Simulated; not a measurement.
# Preparing SiO2 (P3_221) as a host crystal, part 3 of 3

Aim: the runs on the perfect crystal SiO2 (P3_221) that a defect calculation needs first.

Plane-wave PAW DFT, PBEsol; relaxation of the host's cell and atoms (the session's first sound run).

So far. Step 3 (Dielectric tensors of the host): The principal values of the electronic dielectric tensor are 2.49, 2.49 and 2.52. The principal values of the static dielectric tensor are 4.62, 4.62 and 4.85.

## (7) Defect free supercell relaxed from displaced atoms

This step: plane-wave PAW DFT, PBEsol; relaxation of the defect-free supercell from random displacements, a test of the host's stability.

pristine.rattled/input.yaml

```yaml
crystal:
  lattice:
    - [9.895973338, 0.0, 0.0]
    - [-4.947986669, 8.5701643059, 0.0]
    - [0.0, 0.0, 10.8824784213]
  atoms:
    - { symbol: Si, position: [0.0, 0.2351871553, 0.1666666666] }
    - { symbol: Si, position: [0.2648128447, 0.2648128447, 0.0] }
    - { symbol: Si, position: [0.2351871553, 0.0, 0.3333333334] }
    - { symbol: O, position: [0.0728038984, 0.3665324828, 0.2739032436] }
    - { symbol: O, position: [0.2937285843, 0.4271961016, 0.4405699104] }
    - { symbol: O, position: [0.1334675172, 0.2062714157, 0.107236577] }
    - { symbol: O, position: [0.2062714157, 0.1334675172, 0.392763423] }
    - { symbol: O, position: [0.4271961016, 0.2937285843, 0.0594300896] }
    - { symbol: O, position: [0.3665324828, 0.0728038984, 0.2260967564] }
    - { symbol: Si, position: [0.0, 0.2351871553, 0.6666666666] }
    - { symbol: Si, position: [0.2648128447, 0.2648128447, 0.5] }
    - { symbol: Si, position: [0.2351871553, 0.0, 0.8333333333] }
    - { symbol: O, position: [0.0728038984, 0.3665324828, 0.7739032436] }
    - { symbol: O, position: [0.2937285843, 0.4271961016, 0.9405699104] }
    - { symbol: O, position: [0.1334675172, 0.2062714157, 0.607236577] }
    - { symbol: O, position: [0.2062714157, 0.1334675172, 0.892763423] }
    - { symbol: O, position: [0.4271961016, 0.2937285843, 0.5594300896] }
    - { symbol: O, position: [0.3665324828, 0.0728038984, 0.7260967564] }
    - { symbol: Si, position: [0.0, 0.7351871553, 0.1666666666] }
    - { symbol: Si, position: [0.2648128447, 0.7648128447, 0.0] }
    - { symbol: Si, position: [0.2351871553, 0.5, 0.3333333334] }
    - { symbol: O, position: [0.0728038984, 0.8665324828, 0.2739032436] }
    - { symbol: O, position: [0.2937285843, 0.9271961016, 0.4405699104] }
    - { symbol: O, position: [0.1334675172, 0.7062714157, 0.107236577] }
    - { symbol: O, position: [0.2062714157, 0.6334675172, 0.392763423] }
    - { symbol: O, position: [0.4271961016, 0.7937285843, 0.0594300896] }
    - { symbol: O, position: [0.3665324828, 0.5728038984, 0.2260967564] }
    - { symbol: Si, position: [0.0, 0.7351871553, 0.6666666666] }
    - { symbol: Si, position: [0.2648128447, 0.7648128447, 0.5] }
    - { symbol: Si, position: [0.2351871553, 0.5, 0.8333333333] }
    - { symbol: O, position: [0.0728038984, 0.8665324828, 0.7739032436] }
    - { symbol: O, position: [0.2937285843, 0.9271961016, 0.9405699104] }
    - { symbol: O, position: [0.1334675172, 0.7062714157, 0.607236577] }
    - { symbol: O, position: [0.2062714157, 0.6334675172, 0.892763423] }
    - { symbol: O, position: [0.4271961016, 0.7937285843, 0.5594300896] }
    - { symbol: O, position: [0.3665324828, 0.5728038984, 0.7260967564] }
    - { symbol: Si, position: [0.5, 0.2351871553, 0.1666666666] }
    - { symbol: Si, position: [0.7648128447, 0.2648128447, 0.0] }
    - { symbol: Si, position: [0.7351871553, 0.0, 0.3333333334] }
    - { symbol: O, position: [0.5728038984, 0.3665324828, 0.2739032436] }
    - { symbol: O, position: [0.7937285843, 0.4271961016, 0.4405699104] }
    - { symbol: O, position: [0.6334675172, 0.2062714157, 0.107236577] }
    - { symbol: O, position: [0.7062714157, 0.1334675172, 0.392763423] }
    - { symbol: O, position: [0.9271961016, 0.2937285843, 0.0594300896] }
    - { symbol: O, position: [0.8665324828, 0.0728038984, 0.2260967564] }
    - { symbol: Si, position: [0.5, 0.2351871553, 0.6666666666] }
    - { symbol: Si, position: [0.7648128447, 0.2648128447, 0.5] }
    - { symbol: Si, position: [0.7351871553, 0.0, 0.8333333333] }
    - { symbol: O, position: [0.5728038984, 0.3665324828, 0.7739032436] }
    - { symbol: O, position: [0.7937285843, 0.4271961016, 0.9405699104] }
    - { symbol: O, position: [0.6334675172, 0.2062714157, 0.607236577] }
    - { symbol: O, position: [0.7062714157, 0.1334675172, 0.892763423] }
    - { symbol: O, position: [0.9271961016, 0.2937285843, 0.5594300896] }
    - { symbol: O, position: [0.8665324828, 0.0728038984, 0.7260967564] }
    - { symbol: Si, position: [0.5, 0.7351871553, 0.1666666666] }
    - { symbol: Si, position: [0.7648128447, 0.7648128447, 0.0] }
    - { symbol: Si, position: [0.7351871553, 0.5, 0.3333333334] }
    - { symbol: O, position: [0.5728038984, 0.8665324828, 0.2739032436] }
    - { symbol: O, position: [0.7937285843, 0.9271961016, 0.4405699104] }
    - { symbol: O, position: [0.6334675172, 0.7062714157, 0.107236577] }
    - { symbol: O, position: [0.7062714157, 0.6334675172, 0.392763423] }
    - { symbol: O, position: [0.9271961016, 0.7937285843, 0.0594300896] }
    - { symbol: O, position: [0.8665324828, 0.5728038984, 0.2260967564] }
    - { symbol: Si, position: [0.5, 0.7351871553, 0.6666666666] }
    - { symbol: Si, position: [0.7648128447, 0.7648128447, 0.5] }
    - { symbol: Si, position: [0.7351871553, 0.5, 0.8333333333] }
    - { symbol: O, position: [0.5728038984, 0.8665324828, 0.7739032436] }
    - { symbol: O, position: [0.7937285843, 0.9271961016, 0.9405699104] }
    - { symbol: O, position: [0.6334675172, 0.7062714157, 0.607236577] }
    - { symbol: O, position: [0.7062714157, 0.6334675172, 0.892763423] }
    - { symbol: O, position: [0.9271961016, 0.7937285843, 0.5594300896] }
    - { symbol: O, position: [0.8665324828, 0.5728038984, 0.7260967564] }
basis:
  ecutwfc: 420
  xc_grid: 2
hamiltonian:
  xc: pbesol
kpoints:
  mp_grid: { grid: [1, 1, 1], shift: [0.25, 0.25, 0.25] }
scf:
  occupations: { method: fermi_dirac, width: 0.01 }
  max_iter: 80
output:
  forces: true
relax:
  f_tol: 0.01
  max_steps: 120
  random_displacement: { amplitude: 0.08, seed: 6340 }
checkpoint:
  write: "../pristine.rattled.run"
  compress: false
  write_wavefunctions: false
  write_every: 100000
```

On the command line:

```console
$ dft run input.yaml --threads 8 --pin off --max-ram 22609MiB --backend cpu --events-out ev --progress --plain --runs-dir out
```

Numbers of over 12 decimals in the logs are rounded to 6 here.

What it wrote:

```text
[...]
Crystal: 72 atoms, lattice volume = 922.944 Å³
Basis set: ecut = 420 eV, 18049 PW (Γ), exchange–correlation on 144×144×150 points (8 copies of the dense FFT grid, shifted against one another)
Bands: 264, of which v1, the nominal top of the filled ones, is band 192 counted from 1 (191 counted from 0)
Symmetry: 1 space group operations
k-points: 1
[...]
SCF iter   1: F=—  HF=-41910.916297 eV  |F-HF|=—  |Δ(HF+E_count)|=         —  Δρ=1.22e-2  dr2=1.05e0  ethr=1.77e-3  ⟨swp⟩=7.0  Hψ=1274  notcnv=0  defer=34
[...]
SCF iter   7: F=-41910.619988 eV  HF=-41910.619988 eV  |F-HF|=6.17e-8  |Δ(HF+E_count)|=   7.15e-6  Δρ=1.20e-5  dr2=1.05e-6  ethr=6.51e-10  ⟨swp⟩=4.0  Hψ=796  notcnv=0
SCF 1 converged in 7 iterations: F = -41910.619988 eV  dr2 = 1.05e-6
[...]
relax step   1: F+E_penalty+E_count = -41910.61998819 eV  Δ(F+E_penalty+E_count) = +0.000e0 eV  max|allowed force component| = 6.752e0 eV/Å  Δτ_max = 0.0000 Å  (7 SCF iters, dr2 threshold 2.50e-6 eV, accepted)
[...]
relax step   2: F+E_penalty+E_count = -41915.44199696 eV  Δ(F+E_penalty+E_count) = -4.822e0 eV  max|allowed force component| = 3.807e0 eV/Å  Δτ_max = 0.0513 Å  (6 SCF iters, dr2 threshold 1.00e-4 eV, accepted)
relax step   3: F+E_penalty+E_count = -41918.73169477 eV  Δ(F+E_penalty+E_count) = -3.290e0 eV  max|allowed force component| = 9.918e-2 eV/Å  Δτ_max = 0.0759 Å  (7 SCF iters, dr2 threshold 1.00e-4 eV, accepted)
relax step   4: F+E_penalty+E_count = -41918.74365496 eV  Δ(F+E_penalty+E_count) = -1.196e-2 eV  max|allowed force component| = 6.597e-3 eV/Å  Δτ_max = 0.0361 Å  (7 SCF iters, dr2 threshold 6.15e-7 eV, accepted)
[...]
SCF iter   2: F=-41918.743655 eV  HF=-41918.743655 eV  |F-HF|=4.52e-8  |Δ(HF+E_count)|=   4.30e-5  Δρ=2.27e-6  dr2=4.29e-8  ethr=2.60e-11  ⟨swp⟩=3.0  Hψ=809  notcnv=0
SCF 5 converged in 2 iterations: F = -41918.743655 eV  dr2 = 4.29e-8
relax step   5: F+E_penalty+E_count = -41918.74365501 eV  Δ(F+E_penalty+E_count) = -5.197e-8 eV  max|allowed force component| = 6.626e-3 eV/Å  Δτ_max = 0.0000 Å  (2 SCF iters, accepted)
SCF converged after 2 iterations
Free energy (F): -41918.743655 eV
[...]
Internal energy: -41918.743655 eV  (E = F + TS)
E sigma→0 (E₀):  -41918.743655 eV
Fermi energy:    5.519258 eV
[...]
--- Forces (eV/Å), atoms counted from 1 ---
  atom   1  Si     0.00275235     0.00206516     0.00128474
  atom   2  Si    -0.00102659    -0.00037271    -0.00068213
  atom   3  Si     0.00269070     0.00303562     0.00037710
  atom   4  O      0.00294368    -0.00338450    -0.00074024
  atom   5  O      0.00057650     0.00142763    -0.00101300
  atom   6  O     -0.00268959    -0.00076821     0.00099477
  atom   7  O      0.00259669    -0.00184515    -0.00108969
  atom   8  O      0.00225968     0.00027230     0.00108256
  atom   9  O     -0.00573842    -0.00173479    -0.00017555
  atom  10  Si    -0.00020620     0.00522420    -0.00454670
  atom  11  Si     0.00193342     0.00121718     0.00184407
  atom  12  Si     0.00055222     0.00269538     0.00208082
  atom  13  O     -0.00084928    -0.00427543    -0.00234929
  atom  14  O      0.00280863    -0.00072436    -0.00202524
  atom  15  O      0.00020138     0.00080503     0.00368196
  atom  16  O     -0.00064893    -0.00323133    -0.00268139
  atom  17  O      0.00136201     0.00430796     0.00283949
  atom  18  O     -0.00305710     0.00096219    -0.00100034
  atom  19  Si     0.00134040     0.00443794    -0.00131280
  atom  20  Si    -0.00094222    -0.00050551    -0.00106108
  atom  21  Si     0.00402204     0.00282222     0.00199375
  atom  22  O      0.00093358    -0.00417138     0.00182816
  atom  23  O      0.00050214     0.00255666    -0.00100190
  atom  24  O     -0.00403280    -0.00287857     0.00243106
  atom  25  O      0.00219881    -0.00117849    -0.00332282
  atom  26  O      0.00151206     0.00154557     0.00114423
  atom  27  O     -0.00360130    -0.00281513     0.00112742
  atom  28  Si     0.00057765     0.00149900    -0.00351333
  atom  29  Si     0.00132898    -0.00100402     0.00084845
  atom  30  Si     0.00072203     0.00308965     0.00458130
  atom  31  O      0.00131401    -0.00662644    -0.00112375
  atom  32  O      0.00048910     0.00100320    -0.00070799
  atom  33  O     -0.00308610     0.00031426    -0.00049890
  atom  34  O     -0.00067058    -0.00330822    -0.00120412
  atom  35  O     -0.00044551     0.00592965     0.00175434
  atom  36  O     -0.00591193     0.00026722     0.00079547
  atom  37  Si     0.00025929     0.00365694    -0.00499550
  atom  38  Si     0.00066032     0.00056625    -0.00073086
  atom  39  Si     0.00362102     0.00145918     0.00023142
  atom  40  O     -0.00092561    -0.00416930    -0.00318268
[...]
atom  61  O     -0.00177735    -0.00256800    -0.00232077
  atom  62  O      0.00148724     0.00326648     0.00325844
  atom  63  O     -0.00571317    -0.00222533     0.00218984
  atom  64  Si    -0.00041776     0.00159974    -0.00213054
  atom  65  Si    -0.00015707    -0.00272648     0.00237664
  atom  66  Si     0.00326733     0.00155480     0.00094665
  atom  67  O     -0.00016579    -0.00389488    -0.00233655
  atom  68  O      0.00389255     0.00211308    -0.00319584
  atom  69  O     -0.00328337    -0.00228528     0.00176630
  atom  70  O      0.00241236    -0.00381738    -0.00000728
  atom  71  O     -0.00324121     0.00480808     0.00345950
  atom  72  O     -0.00573181    -0.00177775    -0.00009952
  max |Σ_I F_I| component: 8.28e-6 eV/Å
--- Relaxed structure (5 steps of the walk, 5 accepted, 0 SCFs on fresh bases) ---
  F+E_penalty+E_count = -41918.74365501 eV   max|allowed force component| = 6.626e-3 eV/Å
  atoms:
    - { symbol: Si, position: [-0.000611, 0.234603, 0.166787] }
    - { symbol: Si, position: [0.264909, 0.264609, 0.000680] }
    - { symbol: Si, position: [0.234694, -0.001050, 0.333800] }
    - { symbol: O, position: [0.071889, 0.365780, 0.274188] }
    - { symbol: O, position: [0.292781, 0.426006, 0.440792] }
    - { symbol: O, position: [0.133149, 0.205969, 0.107600] }
    - { symbol: O, position: [0.205473, 0.132294, 0.393077] }
    - { symbol: O, position: [0.427038, 0.293377, 0.060492] }
    - { symbol: O, position: [0.366272, 0.071974, 0.226740] }
    - { symbol: Si, position: [-6.235503763904471e-5, 0.234391, 0.667404] }
    - { symbol: Si, position: [0.264162, 0.263752, 0.500238] }
    - { symbol: Si, position: [0.235297, -0.000212, 0.833824] }
    - { symbol: O, position: [0.073180, 0.365819, 0.774560] }
    - { symbol: O, position: [0.294118, 0.427107, 0.941258] }
    - { symbol: O, position: [0.133092, 0.205212, 0.607699] }
    - { symbol: O, position: [0.206694, 0.133405, 0.893345] }
    - { symbol: O, position: [0.426723, 0.292812, 0.559403] }
    - { symbol: O, position: [0.366464, 0.072462, 0.726461] }
    - { symbol: Si, position: [-0.000362, 0.734261, 0.166783] }
    - { symbol: Si, position: [0.264965, 0.764471, 0.000267] }
    - { symbol: Si, position: [0.234253, 0.499095, 0.333773] }
    - { symbol: O, position: [0.072529, 0.865442, 0.274132] }
    - { symbol: O, position: [0.293195, 0.926211, 0.441129] }
    - { symbol: O, position: [0.133126, 0.705553, 0.107143] }
    - { symbol: O, position: [0.205313, 0.632388, 0.393526] }
    - { symbol: O, position: [0.427156, 0.793492, 0.060162] }
    - { symbol: O, position: [0.365672, 0.572202, 0.226595] }
    - { symbol: Si, position: [0.000121, 0.734866, 0.667380] }
    - { symbol: Si, position: [0.264482, 0.763943, 0.500649] }
    - { symbol: Si, position: [0.235622, 0.499576, 0.833708] }
    - { symbol: O, position: [0.072779, 0.866373, 0.774517] }
    - { symbol: O, position: [0.293903, 0.926922, 0.940967] }
    - { symbol: O, position: [0.133710, 0.705831, 0.608334] }
    - { symbol: O, position: [0.207033, 0.633419, 0.892819] }
    - { symbol: O, position: [0.427013, 0.792629, 0.559628] }
    - { symbol: O, position: [0.366857, 0.571937, 0.726342] }
    - { symbol: Si, position: [0.499802, 0.234435, 0.167479] }
    - { symbol: Si, position: [0.764182, 0.264200, 0.000306] }
    - { symbol: Si, position: [0.735087, -0.000576, 0.333762] }
    - { symbol: O, position: [0.572809, 0.365536, 0.274887] }
    - { symbol: O, position: [0.794301, 0.426904, 0.441040] }
    - { symbol: O, position: [0.633108, 0.205470, 0.107772] }
    - { symbol: O, position: [0.706451, 0.132998, 0.393330] }
    - { symbol: O, position: [0.926742, 0.293165, 0.059430] }
    - { symbol: O, position: [0.865787, 0.072139, 0.226038] }
    - { symbol: Si, position: [0.499764, 0.234790, 0.666827] }
    - { symbol: Si, position: [0.764982, 0.264399, 0.500533] }
    - { symbol: Si, position: [0.734702, -0.000618, 0.833906] }
    - { symbol: O, position: [0.572453, 0.366452, 0.773845] }
    - { symbol: O, position: [0.792577, 0.426499, 0.941094] }
    - { symbol: O, position: [0.633392, 0.206028, 0.607568] }
    - { symbol: O, position: [0.705680, 0.132996, 0.892929] }
    - { symbol: O, position: [0.927098, 0.293055, 0.560281] }
    - { symbol: O, position: [0.866417, 0.072115, 0.726932] }
    - { symbol: Si, position: [0.499574, 0.734516, 0.167401] }
    - { symbol: Si, position: [0.764170, 0.764175, 0.000623] }
    - { symbol: Si, position: [0.735375, 0.499377, 0.333813] }
    - { symbol: O, position: [0.572488, 0.865574, 0.274861] }
    - { symbol: O, position: [0.794310, 0.926937, 0.440779] }
    - { symbol: O, position: [0.632965, 0.705428, 0.108004] }
    - { symbol: O, position: [0.706769, 0.633106, 0.393117] }
    - { symbol: O, position: [0.926623, 0.792893, 0.059767] }
    - { symbol: O, position: [0.866230, 0.571805, 0.226177] }
    - { symbol: Si, position: [0.500122, 0.734492, 0.666936] }
    - { symbol: Si, position: [0.765331, 0.764559, 0.500286] }
    - { symbol: Si, position: [0.734614, 0.499682, 0.833726] }
    - { symbol: O, position: [0.572562, 0.865814, 0.774225] }
    - { symbol: O, position: [0.792813, 0.926631, 0.941516] }
    - { symbol: O, position: [0.633994, 0.706185, 0.607541] }
    - { symbol: O, position: [0.705623, 0.633138, 0.893109] }
    - { symbol: O, position: [0.927624, 0.793248, 0.559761] }
    - { symbol: O, position: [0.866452, 0.572640, 0.726857] }
```

Wall time 26 s (8 threads of Arm Neoverse V2, shared host); peak memory 1.6 GiB.

Step by step:

| step | energy less that of the first step (eV) | largest force component (eV/Å) |
| --- | --- | --- |
| 1 | 0.0000 | 6.7516 |
| 2 | -4.8220 | 3.8073 |
| 3 | -8.1117 | 0.0992 |
| 4 | -8.1237 | 0.0066 |
| 5 | -8.1237 | 0.0066 |

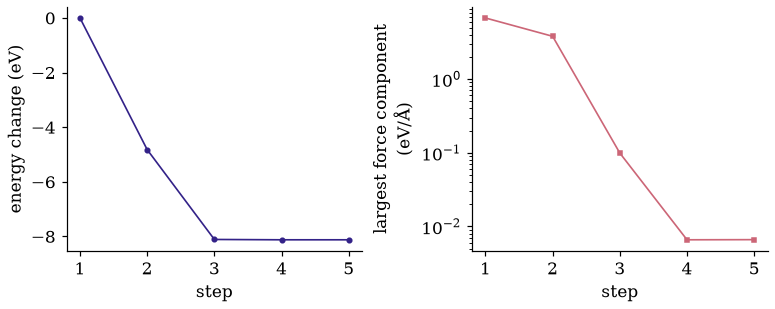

Energy and largest force along the relaxation.

The relaxation ends 113 meV an atom lower than the displaced start, with a largest force component of 0.0066 eV/Å.

## (8) What came out

```json
{
  "primitive cell vectors, lengths": "4.948, 4.948, 5.441 Å",
  "electronic dielectric constant": "principal values (2.49, 2.49, 2.52)",
  "static dielectric constant": "principal values (4.62, 4.62, 4.85)",
  "gap on the k-mesh of the response run (PBEsol)": "5.72 eV",
  "supercell relaxed in its symmetry less the displaced and relaxed one": "0.000 eV",
  "energy an atom at one point at (¼, ¼, ¼) less that on the dense mesh": "0.000 eV"
}
```

**Reading.** Step 7: The energy fell by 8.124 eV from the randomly displaced start; against the sites as typed, O34 ends farthest off, by 0.01 Å, once the mean shift is taken out. The displaced cell ends within 0.01 eV of the symmetric one relaxed in its symmetry, so no lower structure shows in this supercell. The k-mesh can miss the band edges, so this gap is an upper bound at this level. All at zero temperature.

[Logs are printed without paths, hosts, clocks, repeated set-up lines and the standing remarks that a program may print on its own settings, such as how far it seeks lower states.]

[Hosts, paths, dates, database ids (printed as entryN), source tags and the programs' standing remarks are cut or masked in the printed files.]

[Runs of the host that timed out are not shown.]

[For some hosts the program warned that the k-mesh of the response run may be too coarse for force constants and the static dielectric constant; such warnings are not always shown.]
